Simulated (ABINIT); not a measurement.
# Vibrational spectrum of crystalline AlN

AlN in the cubic space group Fm3̄m, a = 4.008 Å. The plot shows phonons computed with LDA in ABINIT from force constants that density-functional perturbation theory gave on 4 × 4 × 4 wavevectors (a plane-wave cutoff of 599 eV and 8 × 8 × 8 k-points), at the computed lattice constants. The density of states is smoothed a little.

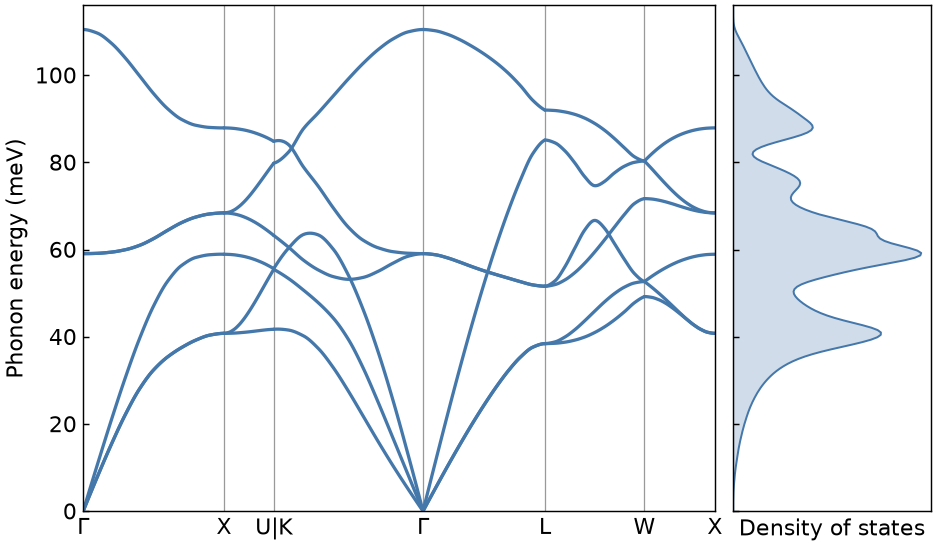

## Read from the plot

1. How many atoms does the primitive cell hold, judging by the number of branches?
2. What do the slopes of the acoustic branches at Γ tell?
3. What is the highest frequency on the path, in meV and in THz?
4. Which of the acoustic branches coincide along a line from Γ?

## Answers

1. Two: there are 6 branches, three for each atom.
2. The slopes of the acoustic branches next to Γ give speeds of sound towards X of 7.6 km/s for the two transverse waves and 10.2 km/s for the longitudinal one.
3. 110.5 meV, which is 26.71 THz.
4. Along Γ–X, for example, the two lowest branches coincide: they are the transverse acoustic pair, which reaches 40.8 meV at X.

AlN normally takes another structure (P6₃mc).

Wall times in the study that this comes from, which may hold more runs than are used here (ABINIT, LDA, AlN, 2 atoms, k-mesh 8×8×8, cutoff 22 Ha), on shared hosts:

| run | q-mesh | hardware | wall time |
| --- | --- | --- | --- |
| single point | – | 2 MPI ranks of Arm Neoverse N1 | 4.8 s |
| phonons by linear response | 4×4×4 | 2 MPI ranks of Arm Neoverse N1 | 17 min |
| phonon dispersion | 4×4×4 | 1 thread of Arm Neoverse N1 | 0.92 s |

Each time is that of one step. Some steps read the files of earlier runs, which need not all be listed here.
